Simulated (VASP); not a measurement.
## CrCuO4 with PBEsol + D3(BJ) + U: from relaxation to properties

Aim: relax CrCuO4 with PBEsol + D3(BJ) + U, compute its properties on that cell and hold them against experiment. The steps: first try, relaxing cell and atoms (PBEsol + D3(BJ) + U), second relaxation, single point with fields (PBEsol + D3(BJ) + U), band structure (PBEsol + D3(BJ) + U), density of states (PBEsol + D3(BJ) + U), vibrations at Γ (PBEsol + D3(BJ) + U), independent-particle dielectric function (PBEsol + D3(BJ) + U) and field gradients at the nuclei (PBEsol + D3(BJ) + U). Left out of this account: 1 further run (relaxation: it shows nothing beyond the runs told). The start is a computed cell from the Materials Project.

Calculated with VASP 6.6.1; PBEsol with D3(BJ), DFT+U (Cr d 4 eV, Cu d 4 eV), spin-polarised from a ferromagnetic start; plane waves and PAW (Cr_pv, Cu, O).

**What experiment says.**

“Quasi-one-dimensional antiferromagnetism and multiferroicity in CuCrO4” (2011, arxiv:1106.0662) reports for CuCrO4, CrVO4 structure type, orthorhombic, by x-ray powder diffraction, Rietveld (polycrystalline, from solution, annealed at 150 C in air, 300 K): lattice constant a (a, Cmcm setting) 5.4388 ± 0.0005 Å; lattice constant b (b, Cmcm setting) 8.9723 ± 0.0008 Å; lattice constant c (c, Cmcm setting) 5.8904 ± 0.0006 Å.

This is a report of a sequence of runs, with most program output left out.

**1. The starting structure**

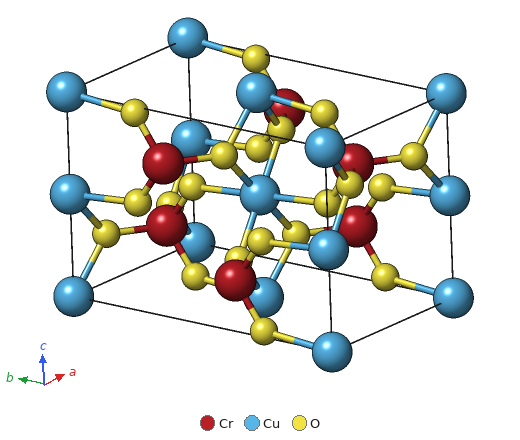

The starting structure, seen from a free direction (chromium red, copper blue, oxygen yellow). This picture shows the conventional cell, with its axes. Some periodic images of atoms are drawn too.

Coordinates:

```cif
data_structure
_symmetry_space_group_name_H-M 'P 1'
_symmetry_Int_Tables_number 1
_cell_length_a 5.2754
_cell_length_b 5.2754
_cell_length_c 5.9575
_cell_angle_alpha 90.000
_cell_angle_beta 90.000
_cell_angle_gamma 117.377
_cell_volume 147.23
loop_
_atom_site_label
_atom_site_type_symbol
_atom_site_fract_x
_atom_site_fract_y
_atom_site_fract_z
_atom_site_occupancy
Cr1 Cr 0.63255 0.36745 0.25000 1
Cr2 Cr 0.36745 0.63255 0.75000 1
Cu3 Cu 0.00000 0.00000 0.50000 1
Cu4 Cu 0.00000 0.00000 0.00000 1
O5 O 0.74150 0.78545 0.75000 1
O6 O 0.25850 0.21455 0.25000 1
O7 O 0.78545 0.74150 0.25000 1
O8 O 0.21455 0.25850 0.75000 1
O9 O 0.26273 0.73727 0.96955 1
O10 O 0.73727 0.26273 0.46955 1
O11 O 0.26273 0.73727 0.53045 1
O12 O 0.73727 0.26273 0.03045 1
```

**2. First try**

This run is made with a changed input; what comes of it follows.

File INCAR:

```
SYSTEM = CrCuO4
PREC = Normal
ENCUT = 220
EDIFF = 1E-06
NELM = 77
ISMEAR = 0
SIGMA = 0.05
LREAL = .FALSE.
ALGO = Normal
GGA = PS
IVDW = 12
NBANDS = 70
ISPIN = 2
MAGMOM = 3 3 0.6 0.6 0 0 0 0 0 0 0 0
LDAU = .TRUE.
LDAUTYPE = 2
LDAUL = 2 2 -1
LDAUU = 4 4 0
LDAUJ = 0 0 0
LDAUPRINT = 1
LASPH = .TRUE.
LMAXMIX = 4
LORBIT = 11
LWAVE = .FALSE.
LCHARG = .FALSE.
KPAR = 8
IBRION = 2
NSW = 30
ISIF = 3
EDIFFG = -0.01
```

File POSCAR:

```
CrCuO4
1.0
    2.7415770000     -4.5070910000      0.0000000000
    2.7415770000      4.5070910000      0.0000000000
    0.0000000000      0.0000000000      5.9575430000
Cr Cu O
2 2 8
Direct
    0.6325520000      0.3674480000      0.2500000000
    0.3674480000      0.6325520000      0.7500000000
    0.0000000000      0.0000000000      0.5000000000
    0.0000000000      0.0000000000      0.0000000000
    0.7414980000      0.7854460000      0.7500000000
    0.2585020000      0.2145540000      0.2500000000
    0.7854460000      0.7414980000      0.2500000000
    0.2145540000      0.2585020000      0.7500000000
    0.2627300000      0.7372700000      0.9695460000
    0.7372700000      0.2627300000      0.4695460000
    0.2627300000      0.7372700000      0.5304540000
    0.7372700000      0.2627300000      0.0304540000
```

File KPOINTS:

```
Automatic mesh
0
Gamma
5 5 4
0 0 0
```

Potentials, in the order of the species: Cr_pv, Cu and O (PBE family, release 64).

Launch:

```bash
> mpirun -np 8 vasp_std
```

The job ended after 59 s (8 MPI ranks of AMD EPYC 7R43, shared host).

The run ended with an error.

VASP's message: “Orbital orthonormalization failed in the inversion of matrix LAPACK: Routine ZPOTRF failed! kpoint: 1 spin: 1”. No number of this run is used.

The fault in the input: cell relaxed at a low cutoff (ENCUT = 220 and PREC = "Normal"). Relax cells at about 1.3 times the default cutoff with PREC = Accurate.

**3. Relaxing cell and atoms (PBEsol + D3(BJ) + U)**

The start need not lie at this functional's minimum. ISIF = 3 frees volume, shape and positions, and EDIFFG sets the threshold on forces and stress at which the search stops.

Edit INCAR of step 2 so:

```diff
@@ -1,6 +1,6 @@
 SYSTEM = CrCuO4
-PREC = Normal
-ENCUT = 220
+PREC = Accurate
+ENCUT = 520
 EDIFF = 1E-06
-NELM = 77
+NELM = 100
 ISMEAR = 0
@@ -27,3 +27,3 @@
 IBRION = 2
-NSW = 30
+NSW = 60
 ISIF = 3
```

POSCAR is that of step 2.

KPOINTS is that of step 2.

Launch:

```bash
> mpirun -np 8 vasp_std
```

It took 45 min on 8 MPI ranks; peak memory 5.1 GiB; 5.9 h of CPU time.

The magnetic state follows from one typed start and may not be the lowest. Experiment finds antiferromagnetic order in this phase (below 8.2 K, arxiv:1106.0662), so this ferromagnetic run describes another state. The gap is read on the k-mesh alone, so it is an upper bound where the band edges lie off the mesh. Direct gaps are counted within one spin. The valence top and the conduction bottom belong to opposite spins. The PAW data sets were made with PBE, which is usual practice but a small mismatch for other functionals. After so large a change of volume the plane waves of the start cell no longer fit, so the final stress carries a basis-set error. The run keeps the 8 symmetry operations of its start, so it cannot find a distortion of lower symmetry.

Relaxation path (22 of 38):

```tsv
step	energy less that of the first step (eV)	largest force (eV/Å)	pressure (GPa)	volume (Å³)
1	0.0000	0.8920	-9.05	147.23
3	-0.1765	0.8894	-2.17	142.50
5	-0.2257	0.5217	-0.88	140.02
6	-0.2592	0.2178	0.43	137.21
8	-0.2709	0.1885	-0.68	137.03
10	-0.2782	0.1544	-0.76	136.54
12	-0.2822	0.2616	-0.24	135.90
13	-0.2839	0.1319	-0.22	135.69
15	-0.2846	0.0959	-0.08	135.46
17	-0.2861	0.0738	0.44	135.03
19	-0.2867	0.0285	0.06	135.08
20	-0.2868	0.0203	0.01	135.11
22	-0.2869	0.0629	0.01	135.17
24	-0.2873	0.0360	-0.11	135.22
26	-0.2876	0.0284	0.04	135.21
27	-0.2876	0.0312	-0.10	135.20
29	-0.2877	0.0455	0.05	135.16
31	-0.2878	0.0209	0.10	135.08
33	-0.2879	0.0130	0.01	135.13
34	-0.2879	0.0142	-0.06	135.14
36	-0.2879	0.0420	-0.02	135.13
38	-0.2880	0.0074	0.02	135.11
```

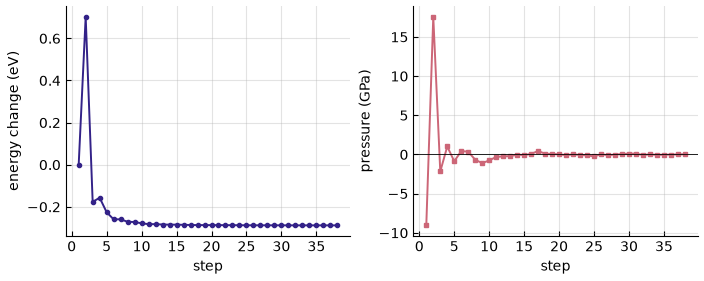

Energy and pressure along the relaxation.

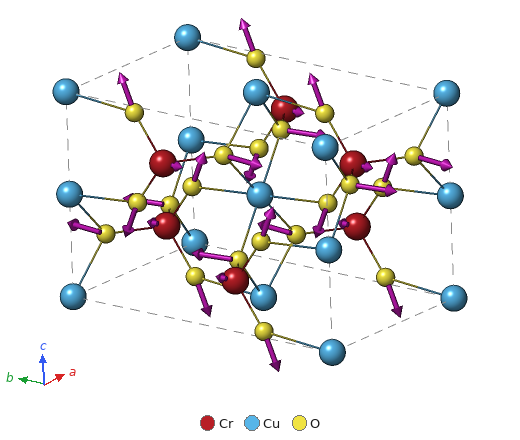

Displacements in the relaxation, exaggerated, measured against the changing cell; the longest in the cell stands for 0.04 Å. Some periodic images of atoms are drawn too.

```tsv
conventional cell, symmetrised	before	after	change
a (Å)	5.483	5.397	-1.6 %
b (Å)	9.014	8.623	-4.3 %
c (Å)	5.958	5.806	-2.5 %
volume (Å³/atom)	12.27	11.26	-8.2 %
```

The atoms that moved most (Å, as changes of fractional coordinates times the final cell):

```tsv
atom	dx	dy	dz	length
O8	0.005	-0.035	0.000	0.035
O6	0.005	0.035	0.000	0.035
O7	-0.005	0.035	0.000	0.035
O5	-0.005	-0.035	0.000	0.035
O12	0.000	-0.010	-0.024	0.026
O10	0.000	-0.010	0.024	0.026
O11	0.000	0.010	-0.024	0.026
O9	0.000	0.010	0.024	0.026
```

The relaxed structure:

```cif
data_structure
_symmetry_space_group_name_H-M 'P 1'
_symmetry_Int_Tables_number 1
_cell_length_a 5.0863
_cell_length_b 5.0863
_cell_length_c 5.8064
_cell_angle_alpha 90.000
_cell_angle_beta 90.000
_cell_angle_gamma 115.912
_cell_volume 135.11
loop_
_atom_site_label
_atom_site_type_symbol
_atom_site_fract_x
_atom_site_fract_y
_atom_site_fract_z
_atom_site_occupancy
Cr1 Cr 0.63138 0.36862 0.25000 1
Cr2 Cr 0.36862 0.63138 0.75000 1
Cu3 Cu 0.00000 0.00000 0.50000 1
Cu4 Cu 0.00000 0.00000 0.00000 1
O5 O 0.74468 0.78058 0.75000 1
O6 O 0.25532 0.21942 0.25000 1
O7 O 0.78058 0.74468 0.25000 1
O8 O 0.21942 0.25532 0.75000 1
O9 O 0.26152 0.73848 0.97373 1
O10 O 0.73848 0.26152 0.47373 1
O11 O 0.26152 0.73848 0.52627 1
O12 O 0.73848 0.26152 0.02627 1
```

This step gave:

```
electrons                                         : 94
bands                                             : 70
irreducible k-points                              : 27
symmetry operations                               : 8
free energy (TOTEN)                               : -76.6480 eV
Fermi energy                                      : 2.683 eV
pressure                                          : 0.02249 GPa
moment of the cell, from the last line of the log : 2 μB
metallic                                          : no
valence top at k                                  : -0.4, 0.4, 0
conduction bottom at k                            : 0, 0, 0.5
least direct gap on the k-mesh, within one spin   : 1.284 eV
SCF cycles over all ionic steps                   : 290
gap on the k-mesh                                 : 1.089 eV
```

Spin moment in the PAW sphere by atom:

```tsv
atom	spin moment in the PAW sphere (μB)
Cr1	0.015
Cr2	0.015
Cu3	0.670
Cu4	0.670
O5	0.102
O6	0.102
O7	0.102
O8	0.102
O9	0.035
O10	0.035
O11	0.035
O12	0.035
```

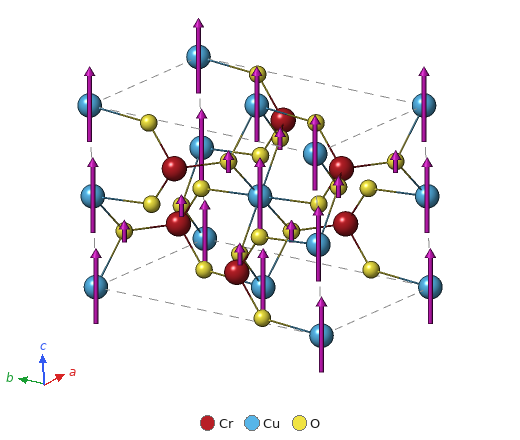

Spin moment in the PAW sphere as arrows, the longest 0.67 μB. Up and down stand for the sign. Arrows give size and sign along the axis of quantisation, drawn up and down the page. Each arrow also spans its atom, so small moments look longer than they are. Some periodic images of atoms are drawn too.

It ends with a largest force of 0.007 eV/Å and a pressure of 0.02 GPa.

**4. Second relaxation**

A relaxation keeps the plane waves of the cell it began with, so it is repeated from the new cell, on a basis made for it.

INCAR is that of step 3.

File POSCAR:

```
CrCuO4
1.0
    2.6986580618     -4.3113553314      0.0000000000
    2.6986580618      4.3113553314      0.0000000000
    0.0000000000      0.0000000000      5.8064337581
Cr Cu O
2 2 8
Direct
    0.6313759221      0.3686240779      0.2500000000
    0.3686240779      0.6313759221      0.7500000000
    0.0000000000      0.0000000000      0.5000000000
    0.0000000000      0.0000000000      0.0000000000
    0.7446786813      0.7805762232      0.7500000000
    0.2553213187      0.2194237768      0.2500000000
    0.7805762232      0.7446786813      0.2500000000
    0.2194237768      0.2553213187      0.7500000000
    0.2615208620      0.7384791380      0.9737275210
    0.7384791380      0.2615208620      0.4737275210
    0.2615208620      0.7384791380      0.5262724790
    0.7384791380      0.2615208620      0.0262724790
```

KPOINTS is that of step 3.

Launch:

```bash
> mpirun -np 8 vasp_std
```

It took 4.4 min on 8 MPI ranks; peak memory 4.4 GiB.

Little changed from the start: no atom moved by 0.005 Å and no cell edge by 0.1 %.

This step gave:

```yaml
free_energy_toten: -76.6311 eV
pressure: -0.002797 GPa
least_direct_gap_on_the_k_mesh_within_one_spin: 1.283 eV
scf_cycles_over_all_ionic_steps: 32
```

It ends with a largest force of 0.008 eV/Å and a pressure of 0.00 GPa. The volume moved by under 0.01 %: the run met its threshold at the first step.

**5. Single point with fields (PBEsol + D3(BJ) + U)**

The relaxed cell gets a fresh self-consistent run, on a basis set for its own volume, to fix the density and to check the remaining stress.

Edit INCAR of step 4 so:

```diff
@@ -24,7 +24,5 @@
 LWAVE = .FALSE.
-LCHARG = .FALSE.
-KPAR = 8
-IBRION = 2
-NSW = 60
-ISIF = 3
-EDIFFG = -0.01
+LCHARG = .TRUE.
+ISIF = 2
+LELF = .TRUE.
+LVHAR = .TRUE.
```

POSCAR is that of step 4.

KPOINTS is that of step 4.

Launch:

```bash
> mpirun -np 8 vasp_std
```

Wall time 7.2 min (8 MPI ranks); peak memory 1.5 GiB.

With spin, VASP writes an ELF for each channel.

Numbers from this step:

- SCF cycles: 51
- bands: 72
- Fermi energy: 2.552 eV
- pressure: 0.006526 GPa
- moment of the cell, from the last line of the log: -2.000 μB
- gap on the k-mesh: 1.088 eV

Spin moment in the PAW sphere by atom:

```tsv
atom	spin moment in the PAW sphere (μB)
Cr1	-0.015
Cr2	-0.015
Cu3	-0.670
Cu4	-0.670
O5	-0.102
O6	-0.102
O7	-0.102
O8	-0.102
O9	-0.035
O10	-0.035
O11	-0.035
O12	-0.035
```

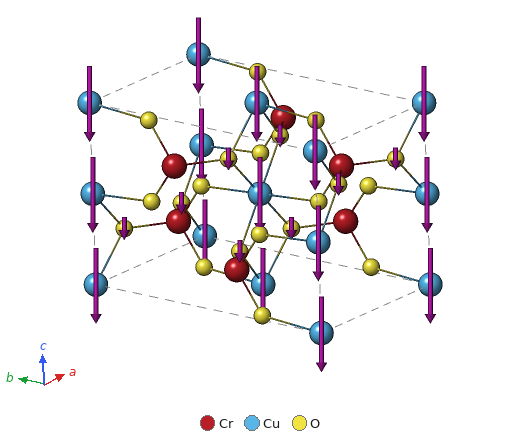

Spin moment in the PAW sphere as arrows, the longest 0.67 μB. Up and down stand for the sign. Arrows give size and sign along the axis of quantisation, drawn up and down the page. Each arrow also spans its atom, so small moments look longer than they are. Some periodic images of atoms are drawn too.

Valence electrons inside each PAW sphere by angular momentum. Sphere charges, by row:

```tsv
atom	s (e)	p (e)	d (e)	tot (e)
Cr1	0.544	6.719	4.545	11.81
Cr2	0.544	6.719	4.545	11.81
Cu3	0.348	0.408	9.12	9.877
Cu4	0.348	0.408	9.12	9.877
O5	1.566	3.437	0	5.003
O6	1.566	3.437	0	5.003
O7	1.566	3.437	0	5.003
O8	1.566	3.437	0	5.003
O9	1.604	3.338	0	4.942
O10	1.604	3.338	0	4.942
O11	1.604	3.338	0	4.942
O12	1.604	3.338	0	4.942
```

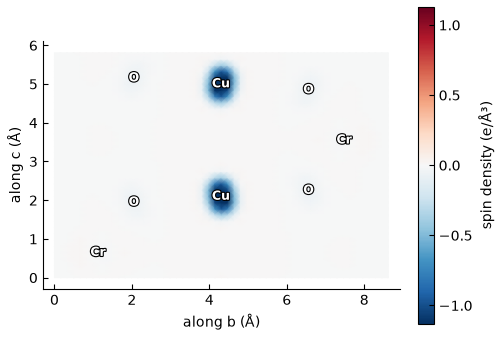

Spin density in the bc plane of the conventional cell at fractional x = 0.000, with atoms of Cr and Cu and O within 0.2 Å of it. The map starts off the cell's origin, so that atoms lie inside it.

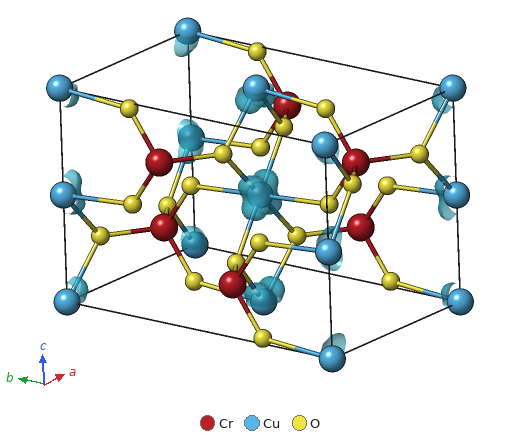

Surface of spin density = −0.32 e/Å³, which holds about 50 % of the integral of its size.

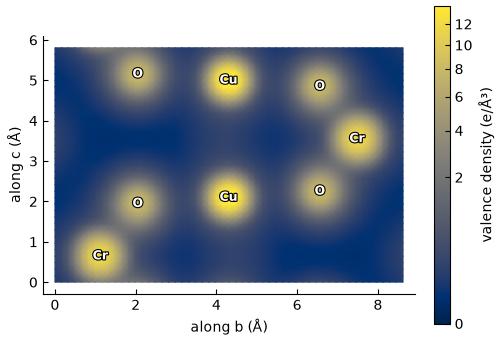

Valence density in the bc plane of the conventional cell at fractional x = 0.000, with atoms of Cr and Cu and O within 0.2 Å of it. It is the smooth field of the valence electrons, not physical close to the nuclei. The map starts off the cell's origin, so that atoms lie inside it. The colour scale is stretched toward low values.

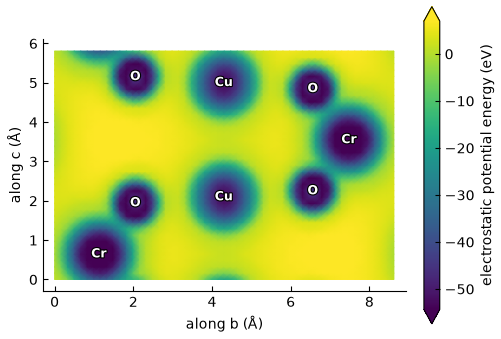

Electrostatic potential energy in the bc plane of the conventional cell at fractional x = 0.000, with atoms of Cr and Cu and O within 0.2 Å of it. With pseudopotentials it is smooth inside the atoms' cores, unlike the true potential. The map starts off the cell's origin, so that atoms lie inside it.

In this run the pressure is 0.01 GPa, small enough to go on.

**6. Band structure (PBEsol + D3(BJ) + U)**

The mesh alone shows little of the dispersion and can miss band extrema, so KPOINTS_OPT adds a path through the symmetry points after the self-consistent cycle.

Edit INCAR of step 5 so:

```diff
@@ -11,5 +11,5 @@
 IVDW = 12
-NBANDS = 70
+NBANDS = 83
 ISPIN = 2
-MAGMOM = 3 3 0.6 0.6 0 0 0 0 0 0 0 0
+MAGMOM = -0.015 -0.015 -0.67 -0.67 -0.102 -0.102 -0.102 -0.102 -0.035 -0.035 -0.035 -0.035
 LDAU = .TRUE.
@@ -24,5 +24,3 @@
 LWAVE = .FALSE.
-LCHARG = .TRUE.
-ISIF = 2
-LELF = .TRUE.
-LVHAR = .TRUE.
+LCHARG = .FALSE.
+KPAR = 8
```

POSCAR is that of step 5.

KPOINTS is that of step 5.

File KPOINTS_OPT:

```
Line mode
12
Line-mode
Reciprocal
  0.00000000   0.00000000   0.00000000 GAMMA
  0.34795082   0.34795082   0.00000000 X

  0.34795082   0.34795082   0.00000000 X
  0.00000000   0.50000000   0.00000000 S

  0.00000000   0.50000000   0.00000000 S
  0.00000000   0.50000000   0.50000000 R

  0.00000000   0.50000000   0.50000000 R
  0.34795082   0.34795082   0.50000000 A

  0.34795082   0.34795082   0.50000000 A
  0.00000000   0.00000000   0.50000000 Z

  0.00000000   0.00000000   0.50000000 Z
  0.00000000   0.00000000   0.00000000 GAMMA

  0.00000000   0.00000000   0.00000000 GAMMA
 -0.50000000   0.50000000   0.00000000 Y

 -0.50000000   0.50000000   0.00000000 Y
 -0.34795082   0.65204918   0.00000000 X1

 -0.34795082   0.65204918   0.00000000 X1
 -0.34795082   0.65204918   0.50000000 A1

 -0.34795082   0.65204918   0.50000000 A1
 -0.50000000   0.50000000   0.50000000 T

 -0.50000000   0.50000000   0.50000000 T
 -0.50000000   0.50000000   0.00000000 Y

  0.00000000   0.00000000   0.50000000 Z
 -0.50000000   0.50000000   0.50000000 T
```

Launch:

```bash
> mpirun -np 8 vasp_std
```

The job ended after 13 min (8 MPI ranks; peak memory 6.8 GiB; 1.7 h of CPU time).

This step gave:

| Property | Result |
| --- | --- |
| SCF cycles | 34 |
| bands | 83 |
| Fermi energy | 2.621 eV |
| pressure | -0.007134 GPa |
| moment of the cell, from the last line of the log | -2 μB |
| least gap on mesh and path | 1.042 eV |
| least direct gap on mesh and path | 1.245 eV |
| valence top at k | -0.5, 0.5, 0 |
| conduction bottom at k | 0, 0, 0.4545 |

Spin up. Electronic bands along the path, in eV, zero at the valence-band top; v1 is the highest filled band, c1 the lowest empty one:

```tsv
point	v4	v3	v2	v1	c1	c2	c3	c4
Γ	-1.57	-1.02	-0.77	-0.65	1.11	1.12	1.73	2.42
X	-1.34	-1.23	-0.92	-0.13	1.36	1.61	2.06	2.33
S	-1.43	-1.40	-0.74	-0.25	1.45	1.79	2.22	2.35
R	-1.22	-1.22	-0.61	-0.61	1.24	1.24	2.23	2.23
A	-1.09	-1.09	-0.56	-0.56	1.22	1.22	2.25	2.25
Z	-0.89	-0.89	-0.83	-0.83	1.04	1.04	2.17	2.17
Γ	-1.57	-1.02	-0.77	-0.65	1.11	1.12	1.73	2.42
Y	-1.31	-1.21	-0.85	-0.04	1.20	1.54	1.99	2.26
X1	-1.34	-1.23	-0.92	-0.13	1.36	1.61	2.06	2.33
A1	-1.09	-1.09	-0.56	-0.56	1.22	1.22	2.25	2.25
T	-0.99	-0.99	-0.55	-0.55	1.26	1.26	2.44	2.44
Y	-1.31	-1.21	-0.85	-0.04	1.20	1.54	1.99	2.26
jump to Z	-0.89	-0.89	-0.83	-0.83	1.04	1.04	2.17	2.17
T	-0.99	-0.99	-0.55	-0.55	1.26	1.26	2.44	2.44
```

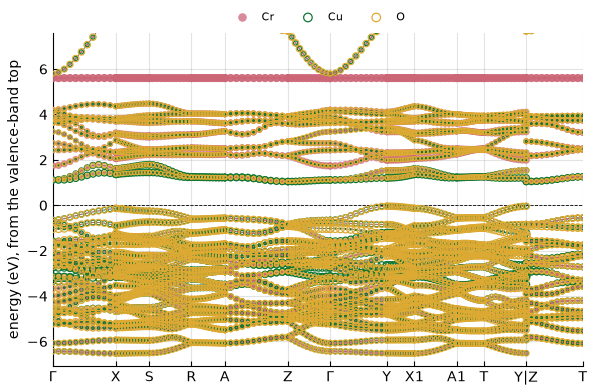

Electronic bands along the path; dots are coloured as in the legend, and their area grows with the weight.

Spin down. Electronic bands along the path, in eV, zero at the valence-band top; v1 is the highest filled band, c1 the lowest empty one:

```tsv
point	v4	v3	v2	v1	c1	c2	c3	c4
Γ	-1.15	-0.96	-0.57	-0.39	1.75	2.39	2.57	2.66
X	-1.15	-0.74	-0.40	-0.19	2.00	2.30	2.31	2.61
S	-0.99	-0.86	-0.54	-0.23	2.16	2.23	2.37	2.45
R	-1.20	-1.20	-0.69	-0.69	2.17	2.17	2.48	2.48
A	-0.98	-0.98	-0.74	-0.74	2.16	2.16	2.47	2.47
Z	-1.07	-1.07	-0.87	-0.87	2.16	2.16	2.56	2.56
Γ	-1.15	-0.96	-0.57	-0.39	1.75	2.39	2.57	2.66
Y	-1.32	-0.46	-0.31	0.00	1.94	2.28	2.30	2.90
X1	-1.15	-0.74	-0.40	-0.19	2.00	2.30	2.31	2.61
A1	-0.98	-0.98	-0.74	-0.74	2.16	2.16	2.47	2.47
T	-0.82	-0.82	-0.58	-0.58	2.33	2.33	2.43	2.43
Y	-1.32	-0.46	-0.31	0.00	1.94	2.28	2.30	2.90
jump to Z	-1.07	-1.07	-0.87	-0.87	2.16	2.16	2.56	2.56
T	-0.82	-0.82	-0.58	-0.58	2.33	2.33	2.43	2.43
```

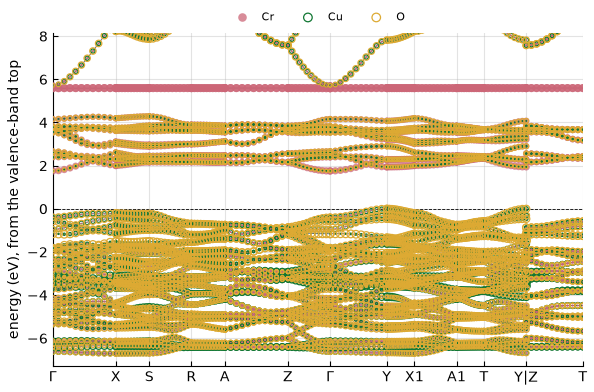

Electronic bands along the path; dots are coloured as in the legend, and their area grows with the weight.

The path lowers the gap by 0.05 eV against the mesh alone, so a band edge lies off the mesh.

Spin up: On this path the gap is indirect, 1.08 eV, with the valence top at Y and the conduction bottom between Z and Γ. The least direct gap is 1.24 eV. Spin down: On this path the gap is indirect, 1.75 eV, with the valence top at Y and the conduction bottom at Γ. The least direct gap is 1.94 eV.

[end of part 1 of 2]

[Lines on the potential files, build, host, timing and source positions are cut from VASP's logs without a mark.]

[Logs are printed without paths, hosts, clocks, repeated set-up lines and the standing remarks that a program may print on its own settings, such as how far it seeks lower states.]

[Hosts, paths, dates, database ids (printed as entryN), source tags and the programs' standing remarks are cut or masked in the printed files.]

[A measured line is paired with the nearest computed mode of its activity, which favours agreement.]

[In band tables of VASP the shares of atoms and orbitals are scaled to a sum of 1 inside the atoms' spheres.]
